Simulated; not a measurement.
# SiGeHF+ (doublet): one geometry, many settings

Aim: run SiGeHF+ (doublet) at one geometry under a spread of methods and options, and see what each costs and gives.

Program: an electronic-structure code, Gaussian basis. Level of theory: the settings change from run to run. These are calculated values, not measurements.

8 further runs of the same task are left out: 4 that didn't finish, 4 set aside as unsound or not needed.

## (1) The system

The geometry is a PBE0/def2-TZVP stationary point (not a proven minimum) of the parent state, kept for this charge and spin. No spin-orbit coupling is included. The filled d shell of Ge may be among the frozen orbitals whatever the setting's name suggests; the logs give the count.

4 atoms, charge 1, spin multiplicity 2.

Atoms are counted from 1 here; the program's logs count them from 0.

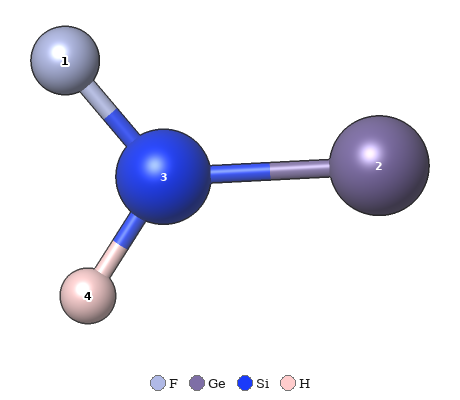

The structure; fluorine light blue, germanium purple, silicon blue, hydrogen pink; atoms are numbered from 1 in the order of the file.

## (2) MRCISD+Q(11,7)/STO-3G

The input, in.yaml:

```yaml
crystal:
  periodic: [false, false, false]
  atoms:
    - {symbol: F, position_ang: [0.000000, -0.570508, -2.366098]}
    - {symbol: Ge, position_ang: [0.000000, -0.053434, 1.081331]}
    - {symbol: Si, position_ang: [0.000000, 0.458218, -1.135107]}
    - {symbol: H, position_ang: [0.000000, 1.836321, -1.702238]}
basis:
  gaussian: {orbitals: STO-3G}
total_charge: 1
magnetization: {spin_polarized: false, initial_magnetization: 1}
correlation: {method: fic_mrcisd_q, electrons: all, active_space: {window: {electrons: 11, orbitals: 7}}}
accuracy: high
```

Command:

```sh
dft run in.yaml --threads 1 --pin off --events-out ev --progress --plain --max-ram 2393MiB
```

The log of the run, shortened:

```text
Functional definition: HF
  name "HF"
  cite "Fock, Z. Phys. 61, 126 (1930) doi:10.1007/BF01340294"
  parent pbe
[...]
505 factors; integrals over basis functions are off by at most 2.7e-8 eV
[...]
mean field -66279.73102609 eV, -2435.7351891934 hartree, gradient 1.3e-8 eV, S^2 0.750000; 7 other end points of the search recorded, 0 dependent functions left out
reference -66279.73102609 eV, -2435.7351891934 hartree; 28, 27 occupied and 5, 6 virtual orbitals, 505 factors
state -66280.34672192 eV, -2435.7578155978 hartree
contracted CI cycle   1: correlation 0.00000000 eV, 0.0000000000 hartree, residual 9.79e0 eV
contracted CI cycle   2: correlation -2.14717916 eV, -0.0789073786 hartree, residual 3.09e0 eV
contracted CI cycle   3: correlation -2.34170575 eV, -0.0860560989 hartree, residual 1.03e0 eV
contracted CI cycle   4: correlation -2.36448370 eV, -0.0868931734 hartree, residual 4.29e-1 eV
contracted CI cycle   5: correlation -2.36825789 eV, -0.0870318721 hartree, residual 2.35e-1 eV
contracted CI cycle   6: correlation -2.36922609 eV, -0.0870674530 hartree, residual 1.08e-1 eV
contracted CI cycle   7: correlation -2.36942618 eV, -0.0870748062 hartree, residual 5.09e-2 eV
contracted CI cycle   8: correlation -2.36946559 eV, -0.0870762545 hartree, residual 1.82e-2 eV
contracted CI cycle   9: correlation -2.36947131 eV, -0.0870764644 hartree, residual 7.68e-3 eV
[...]
contracted CI cycle   2: correlation -2.18940270 eV, -0.0804590651 hartree, residual 3.73e0 eV
contracted CI cycle   3: correlation -2.45114991 eV, -0.0900780979 hartree, residual 1.17e0 eV
contracted CI cycle   4: correlation -2.48345656 eV, -0.0912653452 hartree, residual 4.89e-1 eV
contracted CI cycle   5: correlation -2.48724884 eV, -0.0914047091 hartree, residual 1.86e-1 eV
contracted CI cycle   6: correlation -2.48782764 eV, -0.0914259794 hartree, residual 9.31e-2 eV
contracted CI cycle   7: correlation -2.48794494 eV, -0.0914302901 hartree, residual 3.52e-2 eV
contracted CI cycle   8: correlation -2.48796508 eV, -0.0914310304 hartree, residual 1.24e-2 eV
contracted CI cycle   9: correlation -2.48796769 eV, -0.0914311263 hartree, residual 4.90e-3 eV
contracted CI cycle  10: correlation -2.48796812 eV, -0.0914311422 hartree, residual 2.02e-3 eV
contracted CI cycle  11: correlation -2.48796820 eV, -0.0914311448 hartree, residual 9.78e-4 eV
contracted CI cycle  12: correlation -2.48796821 eV, -0.0914311455 hartree, residual 5.27e-4 eV
contracted CI cycle  13: correlation -2.48796822 eV, -0.0914311456 hartree, residual 2.48e-4 eV
contracted CI cycle  14: correlation -2.48796822 eV, -0.0914311457 hartree, residual 1.09e-4 eV
contracted CI cycle  15: correlation -2.48796822 eV, -0.0914311457 hartree, residual 4.64e-5 eV
contracted CI cycle  16: correlation -2.48796822 eV, -0.0914311457 hartree, residual 1.92e-5 eV
state -66280.15105464 eV, -2435.7506249579 hartree; corrected -66282.84365458 eV, -2435.8495761809 hartree
state -66280.34672192 eV, -2435.7578155978 hartree; corrected -66282.94138426 eV, -2435.8531676803 hartree
[...]
Total energy: -66282.94138426 eV, -2435.8531676803 hartree
```

Wall time 7.5 s (1 thread of Arm Neoverse V1, shared host).

From the report: 72 determinants; active occupations 2.00, 2.00, 2.00, 2.00, 1.97, 1.00, 0.03.

## (3) CISDT/STO-3G

Changes to in.yaml since step 2:

```diff
@@ -11,3 +11,3 @@
 magnetization: {spin_polarized: false, initial_magnetization: 1}
-correlation: {method: fic_mrcisd_q, electrons: all, active_space: {window: {electrons: 11, orbitals: 7}}}
-accuracy: high
+correlation: {active_space: {ras: {orbitals: [12, 1, 5], electrons: 25, max_holes: 3, max_particles: 3}, fixed_orbitals: true}}
+output: {forces: true}
```

The command is unchanged.

The log of the run, shortened:

```text
Functional definition: HF
  name "HF"
  cite "Fock, Z. Phys. 61, 126 (1930) doi:10.1007/BF01340294"
  parent pbe
[...]
351 factors; integrals over basis functions are off by at most 2.2e-5 eV
[...]
mean field -66279.73085605 eV, -2435.7351829448 hartree, gradient 7.8e-7 eV, S^2 0.750000; 6 other end points of the search recorded, 0 dependent functions left out
reference -66279.73085605 eV, -2435.7351829448 hartree; 28, 27 occupied and 5, 6 virtual orbitals, 351 factors
state -66282.68207516 eV, -2435.8436382467 hartree
[...]
Total energy: -66282.68207516 eV, -2435.8436382467 hartree
Atom 0 at     0.000000    -0.570508    -2.366098 Å, force     0.000000    -0.384571    -0.314047 eV/Å
Atom 1 at     0.000000    -0.053434     1.081331 Å, force     0.000000    -0.351632     1.376615 eV/Å
Atom 2 at     0.000000     0.458218    -1.135107 Å, force    -0.000000     1.286637    -1.343740 eV/Å
Atom 3 at     0.000000     1.836321    -1.702238 Å, force    -0.000000    -0.550434     0.281172 eV/Å
Dipole moment:     0.000000     0.219097    -0.175087 e Å
```

It took 6.5 s on 1 thread of Arm Neoverse V1, shared host.

From the report: 96,681 determinants.

## (4) HF/6-31G*

The input, in.yaml:

```yaml
crystal:
  periodic: [false, false, false]
  atoms:
    - {symbol: F, position_ang: [0.000000, -0.570508, -2.366098]}
    - {symbol: Ge, position_ang: [0.000000, -0.053434, 1.081331]}
    - {symbol: Si, position_ang: [0.000000, 0.458218, -1.135107]}
    - {symbol: H, position_ang: [0.000000, 1.836321, -1.702238]}
basis:
  gaussian: {orbitals: "6-31G*"}
total_charge: 1
magnetization: {spin_polarized: false, initial_magnetization: 1}
hamiltonian: {xc: hf, pseudopotentials: {relativity: scalar}}
scf: {lower_state_search: off}
output: {forces: true, orbitals: {seedname: orbitals}}
```

The command is unchanged.

The log of the run, shortened:

```text
Functional definition: HF
  name "HF"
  cite "Fock, Z. Phys. 61, 126 (1930) doi:10.1007/BF01340294"
  parent pbe
[...]
633 factors; integrals over basis functions are off by at most 8.5e-4 eV
[...]
mean field -67532.52661918 eV, -2481.7745780641 hartree, gradient 3.2e-6 eV, S^2 0.750000; 0 other end points of the search recorded, 0 dependent functions left out
[...]
reference -67532.52661918 eV, -2481.7745780641 hartree; 28, 27 occupied and 43, 44 virtual orbitals, 633 factors
Total energy: -67532.52661918 eV, -2481.7745780641 hartree
Relativity: scalar
Atom 0 at     0.000000    -0.570508    -2.366098 Å, force    -0.000000     0.893417     1.592780 eV/Å
Atom 1 at     0.000000    -0.053434     1.081331 Å, force     0.000000    -0.612868     2.099510 eV/Å
Atom 2 at     0.000000     0.458218    -1.135107 Å, force    -0.000000     0.180385    -4.066711 eV/Å
Atom 3 at     0.000000     1.836321    -1.702238 Å, force     0.000000    -0.460933     0.374420 eV/Å
Dipole moment:    -0.000000     0.392508     0.175159 e Å
Checks for a lower state left out: stability, starts, cluster_reference, orbital_swaps, neighbouring_geometries, increment
```

It took 1.4 s on 1 thread of Arm Neoverse V1, shared host.

## (5) HF/STO-3G

Changes to in.yaml since step 4:

```diff
@@ -8,7 +8,7 @@
 basis:
-  gaussian: {orbitals: "6-31G*"}
+  gaussian: {orbitals: STO-3G}
 total_charge: 1
 magnetization: {spin_polarized: false, initial_magnetization: 1}
-hamiltonian: {xc: hf, pseudopotentials: {relativity: scalar}}
-scf: {lower_state_search: off}
-output: {forces: true, orbitals: {seedname: orbitals}}
+hamiltonian: {xc: hf}
+accuracy: high
+output: {orbitals: {seedname: orbitals}}
```

The command is unchanged.

The log of the run:

```text
Functional definition: HF
  name "HF"
  cite "Fock, Z. Phys. 61, 126 (1930) doi:10.1007/BF01340294"
  parent pbe
  exchange = exact_x
  correlation = 0
505 factors; integrals over basis functions are off by at most 2.7e-8 eV
mean field evaluation 1: about -66275.1488 eV, gradient 2.6e1 eV
mean field evaluation 2: about -66275.1983 eV, gradient 2.6e1 eV
mean field evaluation 4: about -66279.5497 eV, gradient 3.5e0 eV
mean field evaluation 8: about -66279.7351 eV, gradient 4.0e-4 eV
mean field evaluation 16: about -66229.2564 eV, gradient 7.8e1 eV
mean field evaluation 32: about -66279.3216 eV, gradient 6.3e-1 eV
mean field -66279.73102609 eV, -2435.7351891934 hartree, gradient 1.3e-8 eV, S^2 0.750000; 3 other end points of the search recorded, 0 dependent functions left out
reference -66279.73102609 eV, -2435.7351891934 hartree; 28, 27 occupied and 5, 6 virtual orbitals, 505 factors
Total energy: -66279.73102609 eV, -2435.7351891934 hartree
```

Run time: 0.69 s. Hardware: 1 thread of Arm Neoverse V1, shared host.

## (6) HF/6-31G

Changes to in.yaml since step 5:

```diff
@@ -8,3 +8,3 @@
 basis:
-  gaussian: {orbitals: STO-3G}
+  gaussian: {orbitals: 6-31G}
 total_charge: 1
@@ -12,3 +12,2 @@
 hamiltonian: {xc: hf}
-accuracy: high
-output: {orbitals: {seedname: orbitals}}
+output: {forces: true, orbitals: {seedname: orbitals}}
```

The command is unchanged.

The log of the run, shortened:

```text
Functional definition: HF
  name "HF"
  cite "Fock, Z. Phys. 61, 126 (1930) doi:10.1007/BF01340294"
  parent pbe
[...]
497 factors; integrals over basis functions are off by at most 2.5e-4 eV
[...]
mean field -67038.20723448 eV, -2463.6086757384 hartree, gradient 2.0e-5 eV, S^2 0.750000; 3 other end points of the search recorded, 0 dependent functions left out
[...]
reference -67038.20723448 eV, -2463.6086757384 hartree; 28, 27 occupied and 25, 26 virtual orbitals, 497 factors
Total energy: -67038.20723448 eV, -2463.6086757384 hartree
Atom 0 at     0.000000    -0.570508    -2.366098 Å, force    -0.000000    -1.435477    -1.278586 eV/Å
Atom 1 at     0.000000    -0.053434     1.081331 Å, force    -0.000000    -0.825597     2.877571 eV/Å
Atom 2 at     0.000000     0.458218    -1.135107 Å, force     0.000000     2.365453    -1.710276 eV/Å
Atom 3 at     0.000000     1.836321    -1.702238 Å, force     0.000000    -0.104378     0.111291 eV/Å
Dipole moment:     0.000000     0.487382     0.323434 e Å
```

Wall time 1.9 s (1 thread of Arm Neoverse V1, shared host).

## (7) NEVPT2(3,8)/6-31G

Changes to in.yaml since step 6:

```diff
@@ -11,3 +11,2 @@
 magnetization: {spin_polarized: false, initial_magnetization: 1}
-hamiltonian: {xc: hf}
-output: {forces: true, orbitals: {seedname: orbitals}}
+correlation: {method: sc_nevpt2, electrons: valence, active_space: {window: {electrons: 3, orbitals: 8}}}
```

The command is unchanged.

The log of the run:

```text
Functional definition: HF
  name "HF"
  cite "Fock, Z. Phys. 61, 126 (1930) doi:10.1007/BF01340294"
  parent pbe
  exchange = exact_x
  correlation = 0
497 factors; integrals over basis functions are off by at most 2.5e-4 eV
mean field evaluation 1: about -67031.3850 eV, gradient 5.5e1 eV
mean field evaluation 2: about -67031.4587 eV, gradient 5.5e1 eV
mean field evaluation 4: about -67038.0813 eV, gradient 3.9e0 eV
mean field evaluation 8: about -67038.2010 eV, gradient 5.6e-1 eV
mean field evaluation 16: about -67038.2072 eV, gradient 2.1e-6 eV
mean field evaluation 32: about -67038.2030 eV, gradient 2.0e-1 eV
mean field evaluation 64: about -67037.6413 eV, gradient 1.5e-2 eV
mean field -67038.20723448 eV, -2463.6086757384 hartree, gradient 2.1e-6 eV, S^2 0.750000; 6 other end points of the search recorded, 0 dependent functions left out
reference -67038.20723448 eV, -2463.6086757384 hartree; 28, 27 occupied and 25, 26 virtual orbitals, 497 factors
state -67038.98316386 eV, -2463.6371906171 hartree
state -67038.98316386 eV, -2463.6371906171 hartree; corrected -67048.24603154 eV, -2463.9775947256 hartree
Total energy: -67048.24603154 eV, -2463.9775947256 hartree
```

Run time: 13 s. Hardware: 1 thread of Arm Neoverse V1, shared host.

From the report: 114 determinants; active occupations 1.92, 1.00, 0.05, 0.02, 0.01, 0.00, 0.00, 0.00.

## (8) CCSD on UHF/6-31G*

The input, in.yaml:

```yaml
crystal:
  periodic: [false, false, false]
  atoms:
    - {symbol: F, position_ang: [0.000000, -0.570508, -2.366098]}
    - {symbol: Ge, position_ang: [0.000000, -0.053434, 1.081331]}
    - {symbol: Si, position_ang: [0.000000, 0.458218, -1.135107]}
    - {symbol: H, position_ang: [0.000000, 1.836321, -1.702238]}
basis:
  gaussian: {orbitals: "6-31G*"}
total_charge: 1
magnetization: {spin_polarized: true, initial_magnetization: 1}
correlation: {method: ccsd, electrons: outside_noble_gas}
```

The command is unchanged.

The log of the run, shortened:

```text
Functional definition: HF
  name "HF"
  cite "Fock, Z. Phys. 61, 126 (1930) doi:10.1007/BF01340294"
  parent pbe
[...]
634 factors; integrals over basis functions are off by at most 8.5e-4 eV
[...]
mean field -67041.97339317 eV, -2463.7470795174 hartree, gradient 2.3e-6 eV, S^2 0.788534; 16 other end points of the search recorded, 0 dependent functions left out
determinant -67041.97339317 eV, -2463.7470795174 hartree, with singles and doubles -67050.63895834 eV, -2464.0655331637 hartree
determinant -67041.42276650 eV, -2463.7268443604 hartree, with singles and doubles -67050.04674517 eV, -2464.0437697310 hartree
determinant -67040.20038020 eV, -2463.6819224924 hartree, with singles and doubles -67048.64655908 eV, -2463.9923138411 hartree
determinant -67040.04912701 eV, -2463.6763640401 hartree, with singles and doubles -67048.56340145 eV, -2463.9892578548 hartree
determinant -67039.93632490 eV, -2463.6722186391 hartree, with singles and doubles -67048.50360199 eV, -2463.9870602652 hartree
determinant -67039.78478028 eV, -2463.6666494772 hartree, with singles and doubles -67048.54895922 eV, -2463.9887271125 hartree
determinant -67039.65962674 eV, -2463.6620501692 hartree, with singles and doubles -67048.57875684 eV, -2463.9898221549 hartree
20 core orbitals not correlated: weight in the atoms' cores, before any rotation towards them, 1.000 or more for the frozen orbitals, at most 0.000 for the correlated occupied ones
reference -67041.97339317 eV, -2463.7470795174 hartree; 8, 7 occupied and 43, 44 virtual orbitals, 634 factors
second order -7.89770504 eV of doubles, -0.00000000 eV of singles
cycle   1  -8.66792157 eV  change   -2.4e-3 eV  update   5.0e-3
[...]
cycle  11  -8.67266043 eV  change   -1.8e-5 eV  update   7.8e-6
Total energy: -67050.64605360 eV, -2464.0657939097 hartree
```

Run time: 27 s. Hardware: 1 thread of Arm Neoverse V1, shared host.

From the report: ⟨S²⟩ of the determinant 0.789 (pure doublet: 0.75); correlation -8.6727 eV; T1 0.026; largest double amplitude 0.07.

## (9) MP2 on ROHF/cc-pVDZ

Changes to in.yaml since step 8:

```diff
@@ -8,5 +8,6 @@
 basis:
-  gaussian: {orbitals: "6-31G*"}
+  gaussian: {orbitals: cc-pVDZ}
 total_charge: 1
-magnetization: {spin_polarized: true, initial_magnetization: 1}
-correlation: {method: ccsd, electrons: outside_noble_gas}
+magnetization: {spin_polarized: false, initial_magnetization: 1}
+correlation: {method: mp2, electrons: valence}
+accuracy: high
```

Launched as before.

The log of the run, shortened:

```text
Functional definition: HF
  name "HF"
  cite "Fock, Z. Phys. 61, 126 (1930) doi:10.1007/BF01340294"
  parent pbe
[...]
1297 factors; integrals over basis functions are off by at most 4.4e-9 eV
[...]
mean field -67049.19405658 eV, -2464.0124340034 hartree, gradient 9.7e-9 eV, S^2 0.750000; 7 other end points of the search recorded, 0 dependent functions left out
[...]
15 core orbitals not correlated: weight in the atoms' cores, before any rotation towards them, 1.000 or more for the frozen orbitals, at most 0.000 for the correlated occupied ones
reference -67049.19405658 eV, -2464.0124340034 hartree; 13, 12 occupied and 36, 37 virtual orbitals, 1297 factors
second order -9.05162408 eV of doubles, -0.03711298 eV of singles
Total energy: -67058.28279364 eV, -2464.3464389297 hartree
```

It took 12 s on 1 thread of Arm Neoverse V1, shared host; peak memory 0.26 GiB.

## (10) BCCD(T) on UHF/STO-3G

Changes to in.yaml since step 9:

```diff
@@ -8,6 +8,6 @@
 basis:
-  gaussian: {orbitals: cc-pVDZ}
+  gaussian: {orbitals: STO-3G, point_charges: [{charge: 1.00, position_ang: [2.769, 0.988, 0.832]}]}
 total_charge: 1
-magnetization: {spin_polarized: false, initial_magnetization: 1}
-correlation: {method: mp2, electrons: valence}
-accuracy: high
+magnetization: {spin_polarized: true, initial_magnetization: 1}
+correlation: {method: bccd_t, electrons: all}
+output: {forces: true}
```

Launched as before.

The log of the run, shortened:

```text
Functional definition: HF
  name "HF"
  cite "Fock, Z. Phys. 61, 126 (1930) doi:10.1007/BF01340294"
  parent pbe
[...]
351 factors; integrals over basis functions are off by at most 2.2e-5 eV
[...]
mean field -66275.43262212 eV, -2435.5772257612 hartree, gradient 3.0e-6 eV, S^2 0.757353; 15 other end points of the search recorded, 0 dependent functions left out
determinant -66275.43262212 eV, -2435.5772257612 hartree, with singles and doubles -66278.47852625 eV, -2435.6891606732 hartree
determinant -66274.55165667 eV, -2435.5448508782 hartree, with singles and doubles -66277.54928908 eV, -2435.6550118372 hartree
determinant -66274.55149473 eV, -2435.5448449269 hartree, with singles and doubles -66277.55883424 eV, -2435.6553626153 hartree
determinant -66273.24936315 eV, -2435.4969924738 hartree, with singles and doubles -66276.45063725 eV, -2435.6146371271 hartree
[...]
determinant -66272.66201698 eV, -2435.4754079004 hartree, with singles and doubles -66276.23923589 eV, -2435.6068682704 hartree
reference -66275.43262212 eV, -2435.5772257612 hartree; 28, 27 occupied and 5, 6 virtual orbitals, 351 factors
second order -2.32334169 eV of doubles, -0.00000000 eV of singles
cycle   1  -2.99905418 eV  change    4.7e-2 eV  update   2.5e-2
[...]
cycle  30  -2.98792179 eV  change    3.4e-8 eV  update   1.0e-7
perturbative correction -0.26917198 eV, -0.0098918876 hartree
[...]
Total energy: -66278.68971588 eV, -2435.6969217492 hartree
Atom 0 at     0.000000    -0.570508    -2.366098 Å, force     0.043286    -0.322641    -0.232255 eV/Å
Atom 1 at     0.000000    -0.053434     1.081331 Å, force    -0.108610    -0.413499     1.593705 eV/Å
Atom 2 at     0.000000     0.458218    -1.135107 Å, force    -0.848159     0.876641    -2.123593 eV/Å
Atom 3 at     0.000000     1.836321    -1.702238 Å, force     0.031171    -0.328810     0.247910 eV/Å
Dipole moment:    -0.226941     0.140777    -0.376359 e Å
```

It took 30 s on 1 thread of Arm Neoverse V1, shared host; peak memory 0.26 GiB.

From the report: ⟨S²⟩ of the determinant 0.757 (pure doublet: 0.75); correlation -3.2571 eV; largest double amplitude 0.09.

## (11) All runs side by side

```csv
level,correlated,functions,energy (eV),time
"MRCISD+Q(11,7)/STO-3G",all,33,-66282.9414,7.5 s
CISDT/STO-3G,valence,33,-66282.6821,6.5 s
HF/6-31G* (relativity set),,71,-67532.5266,1.4 s
HF/STO-3G,,33,-66279.7310,0.69 s
HF/6-31G,,53,-67038.2072,1.9 s
"NEVPT2(3,8)/6-31G",valence,53,-67048.2460,13 s
CCSD on UHF/6-31G*,outside noble gas,71,-67050.6461,27 s
MP2 on ROHF/cc-pVDZ,valence,64,-67058.2828,12 s
BCCD(T) on UHF/STO-3G (beside a point charge),all,33,-66278.6897,30 s
```

## (12) Summary of results

| quantity | value |
| --- | --- |
| runs | 9 |
| quickest | HF/STO-3G, 0.69 s |
| slowest | BCCD(T) on UHF/STO-3G (beside a point charge), 30 s |

What this shows: Total energies in different bases, with other cores or another treatment of relativity can't be set against each other. BCCD(T) on UHF/STO-3G (beside a point charge) took 44 times as long as HF/STO-3G; the jobs differ in more than the method.
